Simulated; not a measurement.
# Charge states of Cs_Ge in Ge₃N₄

Cs on a Ge site (Cs_Ge) in Ge₃N₄ (P6₃/m), in a supercell of 56 atoms, by PBEsol. Formation energies are given with chemical potentials of the pure elements. For Ge that is the Ge-rich limit. Other conditions shift all charge states alike, by an amount that depends on the compounds of Cs too. The solid line is the lowest formation energy, dotted lines continue each charge state, and the slope is the charge.

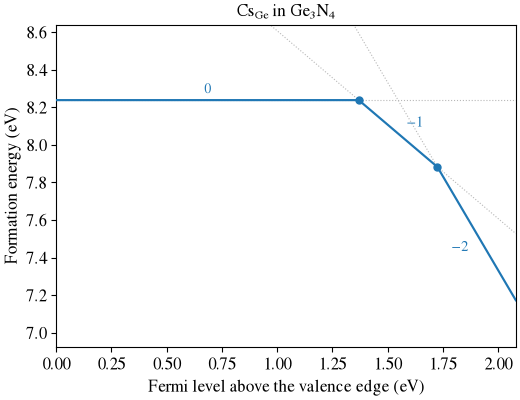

From the valence edge to the conduction edge the lowest charge state goes 0 → −1 → −2. The transition levels are ε(0/−1) = 1.37 eV and ε(−1/−2) = 1.73 eV above the valence edge.

| charge state | formation energy at the valence edge (eV) | at the conduction edge (eV) |
| --- | --- | --- |
| +1 | 9.48 | 11.56 |
| 0 | 8.24 | 8.24 |
| −1 | 9.61 | 7.53 |
| −2 | 11.33 | 7.17 |

Charge states from +1 to −2 were run. The corrections for finite cell size reach 0.30 eV. PBEsol gives a gap of 2.08 eV, probably less than the measured one, and it can misplace deep levels by several tenths of an eV. The chemical potential of Cs is that of the pure element; where a compound with the host's elements holds it more firmly, the true limit is lower, which raises all these energies alike and leaves the levels alone. Whether Ge₃N₄ takes this structure at room conditions isn't tested here.

Unless a measurement is named, the values are calculated.

Measured cost of this study's runs, whether or not they are used above, all on 8 threads of Arm Neoverse V1, shared host:

| run | level | formula | atoms | charge | k-mesh | cutoff | runs | wall time |
| --- | --- | --- | --- | --- | --- | --- | --- | --- |
| relaxation of atoms | PBEsol, spin-polarised | CsGe23N32 | 56 | -2 to +1 | 1×1×1 | 420 eV | 5 | 2.5 to 7.3 min each |
| relaxation of atoms | PBEsol | CsGe23N32 | 56 | -1 to +1 | 1×1×1 | 420 eV | 2 | 85 s to 1.9 min each |
| relaxation of atoms | PBEsol | Ge3N4 | 28 | 0 | 1×1×2 | 420 eV | 1 | 5.9 s |
| SCF and bands | PBEsol | Ge3N4 | 14 | 0 | 4×4×9 | 420 eV | 2 | 48 to 49 s each |
| SCF and fields at the nuclei, from a saved state | PBEsol, spin-polarised | CsGe23N32 | 56 | -2 to +1 | 2×2×2 | 420 eV | 5 | 90 s to 2 min each |
| SCF, from a saved state | PBEsol, spin-polarised | CsGe23N32 | 56 | 0 | 2×2×2 | 420 eV | 5 | 1.8 to 3.2 min each |
| SCF, from a saved state | PBEsol | CsGe23N32 | 56 | -1 to +1 | 2×2×2 | 420 eV | 2 | 43 to 48 s each |
| SCF | PBEsol | Ge3N4 | 28 | 0 | 2×2×4 | 420 eV | 1 | 10 s |
| place-levels (post-processing) | PBEsol | CsGe23N32 | 56 | 0 | – | – | 1 | 0.74 s |

Each time is that of one step. Some steps read the files of earlier runs, which need not all be listed here.
